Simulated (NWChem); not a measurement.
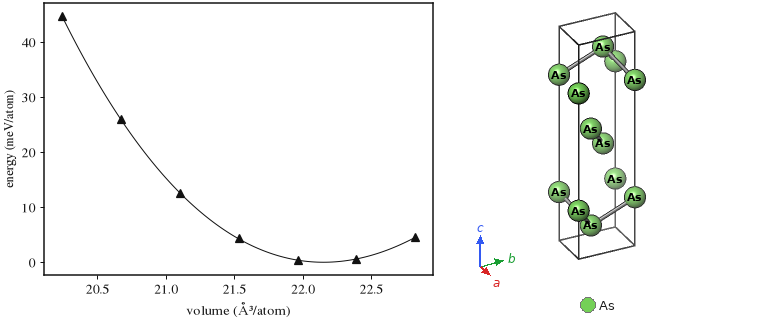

The plot gives the computed energy against volume for As, space group R-3m (No. 166). The conventional cell is drawn beside the plot.

Cell as given: a = 4.131 Å, b = 4.131 Å, c = 4.131 Å, α = 54.17°, β = 54.17°, γ = 54.17°; 2 atoms.

Computed with NWChem 7.3.0: plane-wave DFT, no spin polarisation; energies at scaled volumes of the given cell, shape and fractions fixed, counted from the fit's minimum, third-order Birch-Murnaghan fit. Level: PBE.

```json
{"setting": "k mesh", "value": "3×3×3"}
{"setting": "occupations", "value": "Fermi–Dirac"}
{"setting": "smearing width", "value": "0.05 eV"}
{"setting": "potentials", "value": "pspw_default"}
{"setting": "wave cutoff", "value": "544.2 eV"}
{"setting": "density cutoff", "value": "1088 eV"}
```

**What equilibrium volume and bulk modulus follow from the curve?**

A third-order Birch–Murnaghan fit gives V0 = 22.15 Å³/atom, B0 = 75.1 GPa and B′ = 3.9.

Limits of the calculation: coarse k mesh; shape and atomic fractions are frozen while scaling, which makes layered, chain and framework solids too stiff.

Run time: the PBE equation of state behind this took 4.2 min of wall time on one thread of Intel Xeon Platinum 8259CL (Skylake/Cascade Lake). Launch command: `nwchem as.nw > as.out`. The host was shared with other jobs.
